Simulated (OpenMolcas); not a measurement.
# Multiconfigurational calculation, with input and output: Ni²⁺

System: Ni²⁺, among 3 point charges of −1.5 e at 1.93 Å, trigonal planar (D3h), whose field is part of the energies.
Method: state-averaged SS-CASPT2, IPEA shift 0.25, imaginary shift 0.1 hartree, closed shells 3s 3p correlated, active space 8 electrons in the shell 3d, basis ANO-RCC-VDZP, DKH2 scalar Hamiltonian, spin-orbit coupling by RASSI with atomic mean-field integrals (OpenMolcas).

**Results in brief**

| quantity | value |
| --- | --- |
| outcome | converged |
| energy of the lowest spin-free term | −1521.14326 hartree |
| energy of the lowest spin-orbit level | −1521.14812 hartree |
| CASPT2 correlation energy | −0.4717 hartree |
| largest spread among components of a term | 66.0 cm⁻¹ |
| lowest reference weight | 0.925 |
| hardware | 1 thread of Arm Neoverse V2, 24 GiB of memory available, shared host |
| wall time | 1.8 s |
| peak memory | 0.35 GiB |

**Notes**

The components of ³E, which symmetry makes degenerate, are split by 66 cm⁻¹ in CASPT2, and those of 1 more by over 50 cm⁻¹. This is an artefact; the levels of such states rest on averages and are uncertain by about as much. To bear in mind: point charges lack covalency, field too small at true ligand charges.

**Input file**
```
&GATEWAY
Coord
1

Ni 0.0 0.0 0.0
Basis=ANO-RCC-VDZP
Group=NoSym
NoMove
AngMom=0.0 0.0 0.0
AMFI
XField
3 Angstrom 0
1.930000 0.000000 0.000000 -1.500000
-0.965000 1.671429 0.000000 -1.500000
-0.965000 -1.671429 0.000000 -1.500000
&SEWARD
&RASSCF
FileOrb=start.orb
Symmetry=1
Spin=3
nActEl=8 0 0
Inactive=9
Ras2=5
CIRoot=10 10 1
SDav=10
CIMx=300
Iter=120 100
PrWF=0.3
OrbListing=Nothing
MaxOrb=0
>>> COPY $Project.JobIph JOB001
&RASSCF
FileOrb=start.orb
Symmetry=1
Spin=1
nActEl=8 0 0
Inactive=9
Ras2=5
CIRoot=15 15 1
SDav=15
CIMx=300
Iter=120 100
PrWF=0.3
OrbListing=Nothing
MaxOrb=0
>>> COPY $Project.JobIph JOB002
&RASSI
NrOfJobIphs=2 10 15
1 2 3 4 5 6 7 8 9 10
1 2 3 4 5 6 7 8 9 10 11 12 13 14 15
IphNames
JOB001
JOB002
EJob
SpinOrbit
DIPRint=1.0
SOCoupling=1000.0
Subsets=2
Property=9
'ANGMOM' 1 'ANGMOM' 2 'ANGMOM' 3 'MLTPL  1' 1 'MLTPL  1' 2 'MLTPL  1' 3
'AMFI' 1 'AMFI' 2 'AMFI' 3
SOProperty=3
'ANGMOM' 1 'ANGMOM' 2 'ANGMOM' 3
>>> COPY JOB001 $Project.JobIph
&CASPT2
Multistate=10 1 2 3 4 5 6 7 8 9 10
NoMult
Frozen=5
IPEA=0.25
Imaginary=0.1
MaxIter=60
WThr=0.0 0.3 0.05
PrWF=0.5
NoMix
>>> COPY JOB002 $Project.JobIph
&CASPT2
Multistate=15 1 2 3 4 5 6 7 8 9 10 11 12 13 14 15
NoMult
Frozen=5
IPEA=0.25
Imaginary=0.1
MaxIter=60
WThr=0.0 0.3 0.05
PrWF=0.5
NoMix
```

The file start.orb holds starting orbitals from an earlier step. A driver script formed the levels outside the program, from RASSI's spin-orbit matrix and the CASPT2 energies (for multi-state variants, the effective Hamiltonian), averaged over the components of each term or state. The log and the time are those of the CASPT2 step.

Command:
```bash
OMP_NUM_THREADS=1 MOLCAS_MEM=1689 MOLCAS_PROJECT=a pymolcas a.inp > a.log  # once for each step of the input, in one work folder
```

**Log (extracts)**
```
--- CASPT2 ---
Orbital specifications:
      -----------------------

      Symmetry species                           1
                                                 a
      Frozen orbitals                            5
      Inactive orbitals                          4
      Active orbitals                            5
      Secondary orbitals                        20
      Deleted orbitals                           0
      Number of basis functions                 34
Type of calculation                        SS-CASPT2
      Fock operator                              state-specific
      IPEA shift                                 0.25
      Real shift                                 0.00
      Imaginary shift                            0.10
      The input orbitals will be transformed to quasi-canonical
Reference energy:       -1520.6715806576
      E2 (Non-variational):      -0.4715376877
      Shift correction:          -0.0001410176
      E2 (Variational):          -0.4716787053
      Total energy:           -1521.1432593629
      Residual norm:              0.0000003571
      Reference weight:           0.93197
      Contributions to the CASPT2 correlation energy
      Active & Virtual Only:         -0.2367826792
      One Inactive Excited:          -0.1803738966
      Two Inactive Excited:          -0.0543811119
Reference energy:       -1520.6715629295
      E2 (Non-variational):      -0.4715297783
      Shift correction:          -0.0001410316
      E2 (Variational):          -0.4716708099
      Total energy:           -1521.1432337394
      Residual norm:              0.0000003571
      Reference weight:           0.93197
      Contributions to the CASPT2 correlation energy
      Active & Virtual Only:         -0.2367796685
      One Inactive Excited:          -0.1803688588
      Two Inactive Excited:          -0.0543812510
::    CASPT2 Root  1     Total energy:  -1521.14325936
::    CASPT2 Root  2     Total energy:  -1521.14323374
::    CASPT2 Root  3     Total energy:  -1521.12820406
::    CASPT2 Root  4     Total energy:  -1521.12790326
::    CASPT2 Root  5     Total energy:  -1521.13549909
::    CASPT2 Root  6     Total energy:  -1521.13086719
::    CASPT2 Root  7     Total energy:  -1521.13086685
::    CASPT2 Root  8     Total energy:  -1521.07247931
::    CASPT2 Root  9     Total energy:  -1521.03515480
::    CASPT2 Root 10     Total energy:  -1521.03515475
--- CASPT2 ---
Orbital specifications:
      -----------------------

      Symmetry species                           1
                                                 a
      Frozen orbitals                            5
      Inactive orbitals                          4
      Active orbitals                            5
      Secondary orbitals                        20
      Deleted orbitals                           0
      Number of basis functions                 34
Type of calculation                        SS-CASPT2
      Fock operator                              state-specific
      IPEA shift                                 0.25
      Real shift                                 0.00
      Imaginary shift                            0.10
      The input orbitals will be transformed to quasi-canonical
Reference energy:       -1520.6044627674
      E2 (Non-variational):      -0.4849870655
      Shift correction:          -0.0001471414
      E2 (Variational):          -0.4851342070
      Total energy:           -1521.0895969744
      Residual norm:              0.0000002303
      Reference weight:           0.92976
      Contributions to the CASPT2 correlation energy
      Active & Virtual Only:         -0.2421950776
      One Inactive Excited:          -0.1809705686
      Two Inactive Excited:          -0.0618214194
Reference energy:       -1520.5959325143
      E2 (Non-variational):      -0.4842269540
      Shift correction:          -0.0001456971
      E2 (Variational):          -0.4843726511
      Total energy:           -1521.0803051653
      Residual norm:              0.0000002109
      Reference weight:           0.92991
      Contributions to the CASPT2 correlation energy
      Active & Virtual Only:         -0.2413120309
      One Inactive Excited:          -0.1814907319
      Two Inactive Excited:          -0.0614241911
::    CASPT2 Root  1     Total energy:  -1521.08959697
::    CASPT2 Root  2     Total energy:  -1521.08030517
::    CASPT2 Root  3     Total energy:  -1521.08030550
::    CASPT2 Root  4     Total energy:  -1521.06352583
::    CASPT2 Root  5     Total energy:  -1521.06375624
::    CASPT2 Root  6     Total energy:  -1521.06373449
::    CASPT2 Root  7     Total energy:  -1521.06379334
::    CASPT2 Root  8     Total energy:  -1521.03795155
::    CASPT2 Root  9     Total energy:  -1521.03791365
::    CASPT2 Root 10     Total energy:  -1521.01352840
::    CASPT2 Root 11     Total energy:  -1521.01334153
::    CASPT2 Root 12     Total energy:  -1520.99806329
::    CASPT2 Root 13     Total energy:  -1520.99806304
::    CASPT2 Root 14     Total energy:  -1520.99441965
::    CASPT2 Root 15     Total energy:  -1520.88971545
```

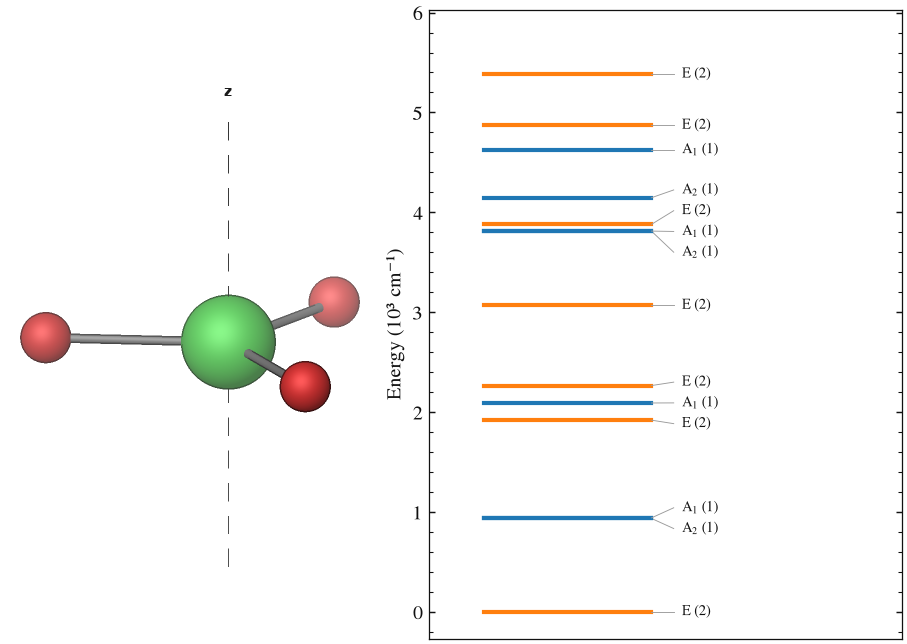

Fig. 1: Ni²⁺ (3d⁸) among 3 point charges of −1.5 e at 1.93 Å, arranged as: trigonal planar (D3h), with its levels. Labels give the representation in O, Td, D4 or D3 as the site allows (double group for half-integer spin) where it could be assigned and, in brackets, the degeneracy; spin-free states, where drawn, share the zero of the spin-orbit levels. The ground level is E, doubly degenerate, 100 % from states of spin multiplicity 3. Its principal g values are 0.00, 0.00 and 9.99, easy-axis. The next level lies at 934 cm⁻¹ (A₂).
